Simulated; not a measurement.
# CuF2: parallel and opposed starts, part 2 of 2

Does CuF2 prefer parallel or opposed moments?

Plane-wave spin-polarised DFT; first run at PBEsol with U = 4.8 eV on Cu d; each input names its own settings.

So far, largest site moment (μB): step 2 (start 1: ferro +) 0.774; step 3 (start 2: antiferro q=(0,1/2,0) +−) 0.737.

In doubt: couplings from runs with rigid moments are approximate, which bears on exchange couplings and what follows from them.

### Step 4. Order 3, typed as antiferro q=(0,0,1/2) +−

Level of this step: PBEsol with U = 4.8 eV on Cu d; plane-wave spin-polarised DFT, collinear, default PAW files, self-consistent single point.

A self-consistent run from these starting moments shows which magnetic state they lead to.

To compare like with like, the orbital state of the lowest run so far is carried over.

This order needs a doubled cell of 6 atoms.

This run holds the same structure in another cell (b 13.049 → 6.525 Å, c 6.525 → 13.049 Å).

The input, input.yaml:

```yaml
crystal:
  lattice:
    - [-1.866399, 1.866399, 5.966931]
    - [1.866399, -1.866399, 5.966931]
    - [3.732798, 3.732798, -11.933862]
  atoms:
    - { symbol: Cu, position: [0.0, 0.0, 0.0], spin: 1.0 }
    - { symbol: Cu, position: [0.0, 0.0, 0.5], spin: -1.0 }
    - { symbol: F, position: [0.5, 0.0, 0.25] }
    - { symbol: F, position: [0.5, 0.0, 0.75] }
    - { symbol: F, position: [0.0, 0.5, 0.25] }
    - { symbol: F, position: [0.0, 0.5, 0.75] }
magnetization:
  spin_polarized: true
kpoints:
  mp_grid: { grid: [12, 12, 6] }
hamiltonian:
  xc: pbesol
  hubbard:
    occupation_matrices:
      a0_more:
        matrix:
          - [0.9829, 0.0, 0.0, 0.0009, 0.0]
          - [0.0, 0.9956, 0.0, 0.0, 0.0]
          - [0.0, 0.0, 0.9956, 0.0, 0.0]
          - [0.0009, 0.0, 0.0, 0.9835, 0.0]
          - [0.0, 0.0, 0.0, 0.0, 0.9946]
      a0_less:
        matrix:
          - [0.9809, 0.0, 0.0, 0.0115, 0.0]
          - [0.0, 0.9964, 0.0, 0.0, 0.0]
          - [0.0, 0.0, 0.9964, 0.0, 0.0]
          - [0.0115, 0.0, 0.0, 0.2696, 0.0]
          - [0.0, 0.0, 0.0, 0.0, 0.9951]
    sites:
      - { site: 0, l: d, u_eff: 4.8, starting_ns: [{ spin: up, occupation_matrix: a0_more }, { spin: down, occupation_matrix: a0_less }] }
      - { site: 1, l: d, u_eff: 4.8, starting_ns: [{ spin: up, occupation_matrix: a0_less }, { spin: down, occupation_matrix: a0_more }] }
scf:
  occupations: { method: fermi_dirac, width: 0.1 }
  lower_state_search: "off"
checkpoint:
  write: ground.run
  compress: false
  write_wavefunctions: false
  write_every: 100000
```

Run with:

```bash
$ dft run input.yaml --threads 2 --pin off --max-ram 5120MiB --backend cpu --events-out ev --progress --plain --runs-dir out
```

Numbers of over 12 decimals in the logs are rounded to 6 here.

What it wrote:

```text
Warning: crystal.symmetry: narrowed to the stabiliser of the occupation matrices — unitary ops 8 → 4, anti-unitary 8 → 4; lowered by the specified shells (site 0, l: d), (site 1, l: d); largest admitted image defect 4.4e-16, smallest excluded 2.3e-2 — at a splitting's scale: the group the occupation matrices' own texture admits
[...]
Crystal: 6 atoms, lattice volume = 166.284 Å³
[...]
Free energy (F): -16374.634691 eV
[...]
Internal energy: -16374.634685 eV  (E = F + TS)
E sigma→0 (E₀):  -16374.634688 eV
Entropy (-TS):   -0.000007 eV (-0.001 meV/atom)
Fermi energy:    -1.645501 eV
[...]
--- Specified on-site occupations, and those of the state reported ---
  electrons in the specified blocks: 18.3812 specified, 18.4191 found
[...]
Occupation matrices written to <dir>
[key lines of the parts left out:]
SCF converged after 14 iterations
Magnetization: 0.0000 μB (33.0000 up, 33.0000 down)
```

Wall time 68 s (2 threads of Arm Neoverse V1, shared host); peak memory 2.2 GiB.

Site moment by atom:

| atom | site moment (μB) |
| --- | --- |
| Cu1 | 0.703 |
| Cu2 | -0.703 |
| F3 | 0.000 |
| F4 | 0.000 |
| F5 | 0.000 |
| F6 | 0.000 |

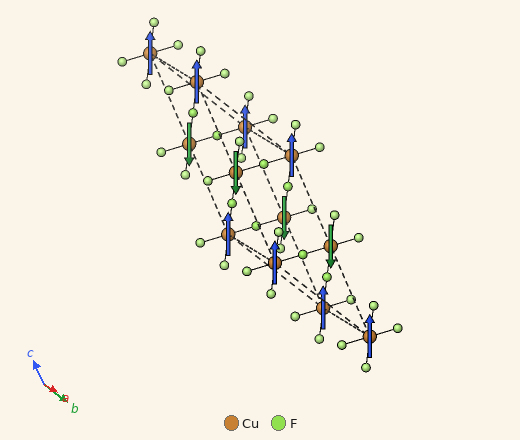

Site moment as arrows, the longest 0.703 μB. Up and down stand for the sign. Arrows give size and sign along the axis of quantisation, drawn up and down the page. The two directions have two colours. Some periodic images of atoms are drawn too.

The run ends antiferromagnetic, with moments up to 0.703 μB, 47.8 meV an atom below the first run in free energy.

### Step 5. Order 4, typed as antiferro q=(0,1/2,0) +−

The density is converged from the given moments; the state reached depends on that start.

An open shell under U can end in several orbital states, so this order is run again from the occupation matrices of the lowest run so far.

The input, input.yaml:

```yaml
crystal:
  lattice:
    - [-1.866399, 1.866399, 5.966931]
    - [3.732798, -3.732798, 11.933862]
    - [1.866399, 1.866399, -5.966931]
  atoms:
    - { symbol: Cu, position: [0.0, 0.0, 0.0], spin: 1.0 }
    - { symbol: Cu, position: [0.0, 0.5, 0.0], spin: -1.0 }
    - { symbol: F, position: [0.5, 0.0, 0.5] }
    - { symbol: F, position: [0.5, 0.5, 0.5] }
    - { symbol: F, position: [0.0, 0.25, 0.5] }
    - { symbol: F, position: [0.0, 0.75, 0.5] }
magnetization:
  spin_polarized: true
kpoints:
  mp_grid: { grid: [12, 6, 12] }
hamiltonian:
  xc: pbesol
  hubbard:
    occupation_matrices:
      a0_more:
        matrix:
          - [0.9826, 0.0, 0.0, 0.0, 0.0]
          - [0.0, 0.9957, 0.0, 0.0, 0.0]
          - [0.0, 0.0, 0.9957, 0.0, 0.0]
          - [0.0, 0.0, 0.0, 0.978, 0.0]
          - [0.0, 0.0, 0.0, 0.0, 0.9947]
      a0_less:
        matrix:
          - [0.9811, 0.0, 0.0, 0.0, 0.0]
          - [0.0, 0.9965, 0.0, 0.0, 0.0]
          - [0.0, 0.0, 0.9965, 0.0, 0.0]
          - [0.0, 0.0, 0.0, 0.2935, 0.0]
          - [0.0, 0.0, 0.0, 0.0, 0.9953]
    sites:
      - { site: 0, l: d, u_eff: 4.8, starting_ns: [{ spin: up, occupation_matrix: a0_more }, { spin: down, occupation_matrix: a0_less }] }
      - { site: 1, l: d, u_eff: 4.8, starting_ns: [{ spin: up, occupation_matrix: a0_less }, { spin: down, occupation_matrix: a0_more }] }
scf:
  occupations: { method: fermi_dirac, width: 0.1 }
  lower_state_search: "off"
checkpoint:
  write: ground.run
  compress: false
  write_wavefunctions: false
  write_every: 100000
```

What it wrote:

```text
[...]
Crystal: 6 atoms, lattice volume = 166.284 Å³
Basis set: ecut = 420 eV, 3217 PW (Γ), FFT grids on a1+a3, a2+2a3, a3
Bands: 41, of which v1, the nominal top of the filled ones, is band 33 counted from 1 (32 counted from 0)
Symmetry: 4 space group operations
[...]
k-points: 242 of 864
[...]
Starting moments: Σ|m| = 2 μB on 2 of 6 sites
[...]
Free energy (F): -16374.504532 eV
[...]
Internal energy: -16374.504434 eV  (E = F + TS)
E sigma→0 (E₀):  -16374.504483 eV
Entropy (-TS):   -0.000098 eV (-0.016 meV/atom)
Fermi energy:    -1.698123 eV
[...]
--- Specified on-site occupations, and those of the state reported ---
  electrons in the specified blocks: 18.4192 specified, 18.3814 found
[...]
Occupation matrices written to <dir>
[key lines of the parts left out:]
SCF converged after 15 iterations
Magnetization: 0.0000 μB (33.0000 up, 33.0000 down)
```

Run time: 66 s. Hardware: 2 threads; peak memory 2.2 GiB.

The run ends antiferromagnetic, with moments up to 0.737 μB, 26.1 meV an atom below the first run in free energy.

It ends on the same state as the earlier run of this order.

### Step 6. Order 5, typed as ferro +

The same order again, its shells started from the orbital state of the lowest run.

Changes to input.yaml since step 5:

```diff
@@ -3,3 +3,3 @@
     - [-1.866399, 1.866399, 5.966931]
-    - [3.732798, -3.732798, 11.933862]
+    - [1.866399, -1.866399, 5.966931]
     - [1.866399, 1.866399, -5.966931]
@@ -7,7 +7,4 @@
     - { symbol: Cu, position: [0.0, 0.0, 0.0], spin: 1.0 }
-    - { symbol: Cu, position: [0.0, 0.5, 0.0], spin: -1.0 }
     - { symbol: F, position: [0.5, 0.0, 0.5] }
-    - { symbol: F, position: [0.5, 0.5, 0.5] }
-    - { symbol: F, position: [0.0, 0.25, 0.5] }
-    - { symbol: F, position: [0.0, 0.75, 0.5] }
+    - { symbol: F, position: [0.0, 0.5, 0.5] }
 magnetization:
@@ -15,3 +12,3 @@
 kpoints:
-  mp_grid: { grid: [12, 6, 12] }
+  mp_grid: { grid: [12, 12, 12] }
 hamiltonian:
@@ -36,3 +33,2 @@
       - { site: 0, l: d, u_eff: 4.8, starting_ns: [{ spin: up, occupation_matrix: a0_more }, { spin: down, occupation_matrix: a0_less }] }
-      - { site: 1, l: d, u_eff: 4.8, starting_ns: [{ spin: up, occupation_matrix: a0_less }, { spin: down, occupation_matrix: a0_more }] }
 scf:
```

What it wrote:

```text
[...]
Crystal: 3 atoms, lattice volume = 83.142 Å³
Basis set: ecut = 420 eV, 1591 PW (Γ), FFT grids on a1+a3, a2+a3, a3
Bands: 21, of which v1, the nominal top of the filled ones, is band 17 counted from 1 (16 counted from 0)
Symmetry: 16 space group operations
[...]
k-points: 163 of 1728
[...]
Starting moments: Σ|m| = 1 μB on 1 of 3 sites
[...]
Free energy (F): -8187.173936 eV
[...]
Internal energy: -8187.170621 eV  (E = F + TS)
E sigma→0 (E₀):  -8187.172278 eV
Entropy (-TS):   -0.003315 eV (-1.105 meV/atom)
Fermi energy:    -1.482302 eV
[...]
--- Specified on-site occupations, and those of the state reported ---
  electrons in the specified blocks: 9.2096 specified, 9.1705 found
[...]
Occupation matrices written to <dir>
[key lines of the parts left out:]
SCF converged after 19 iterations
Magnetization: 0.9906 μB (16.9953 up, 16.0047 down)
```

The job ended after 23 s (2 threads; peak memory 0.7 GiB).

The run ends ferromagnetic, with moments up to 0.774 μB.

It ends on the same state as the earlier run of this order.

### Step 7. The states side by side

Lowest of the starts tried; no proof of the ground state. Ranking, by row:

| typed order | final state | order kept | energy over the lowest (meV an atom) | energy (meV a magnetic atom) | largest moment (μB) | net moment (μB a cell) | atoms |
| --- | --- | --- | --- | --- | --- | --- | --- |
| antiferro q=(0,0,1/2) +- | antiferromagnetic | yes | 0 | 0 | 0.703 | 0 | 6 |
| antiferro q=(0,1/2,0) +- | antiferromagnetic | yes | 21.65 | 64.95 | 0.737 | 0 | 6 |
| ferro + | ferromagnetic | yes | 47.8 | 143.4 | 0.774 | 0.991 | 3 |

### Step 8. Check by the couplings

Couplings from a run on the lowest state (rigid moments), the nearest shells, then any above a tenth of the largest J:

| pair | distance (Å) | mean J (meV) | range within the shell (meV) |
| --- | --- | --- | --- |
| Cu–Cu | 3.73 | -11.8 | 0 |
| Cu–Cu | 5.28 | 1.35 | 0 |
| Cu–Cu | 6.52 | 2.0e-5 | 0 |
| Cu–Cu | 7.47 | -1.0e-5 | 0 |
| Cu–Cu | 8.35 | -0.134 | 0 |
| Cu–Cu | 8.39 | 0 | 0 |
| Cu–Cu | 9.91 | 0 | 0 |
| Cu–Cu | 10.56 | 0.0350 | 0 |

With E = −Σ J e·e over ordered pairs, summed pair by pair out to 11.80 Å, the orders cost (meV a magnetic atom):

| typed order | self-consistent | from the couplings |
| --- | --- | --- |
| antiferro q=(0,0,1/2) +- | 0.0 | 0.0 |
| antiferro q=(0,1/2,0) +- | 65.0 | 59.2 |
| ferro + | 143.4 | 96.6 |

### Step 9. Outcome

- lowest state found: antiferromagnetic (typed antiferro q=(0,0,1/2) +−)
- largest site moment in that state: 0.703 μB
- net moment a cell in that state: 0 μB
- next state: antiferromagnetic, 65.0 meV a magnetic atom higher

What this shows: Of the runs that finished, the antiferromagnetic state from the start «antiferro q=(0,0,1/2) +−» lies lowest, with moments up to 0.703 μB, 65 meV a magnetic atom below the next, another antiferromagnetic state. The couplings rank the orders as the self-consistent runs do; the largest miss is 46.8 meV, on an order at 143 meV.

To bear in mind: Only 3 distinct end states were reached, which is no proof of the ground state: further patterns and wavevectors are not in the ranking. The cell is a computed entry of a database, at its computed volume; whether it is the phase that this substance takes at low temperature was not checked, so the results belong to this structure alone. The program's own search for lower states was off in the run that this rests on.

[Logs and program files are shortened in this print: banners, set-up blocks, solver, clock and traceback lines can be left out without a mark of their own.]

[Logs are printed without paths, hosts, clocks, repeated set-up lines and the standing remarks that a program may print on its own settings, such as how far it seeks lower states.]

[Hosts, paths, dates, database ids (printed as entryN), source tags and the programs' standing remarks are cut or masked in the printed files.]

[Where a cell is said to come from a database of computed structures, the database is the Materials Project.]
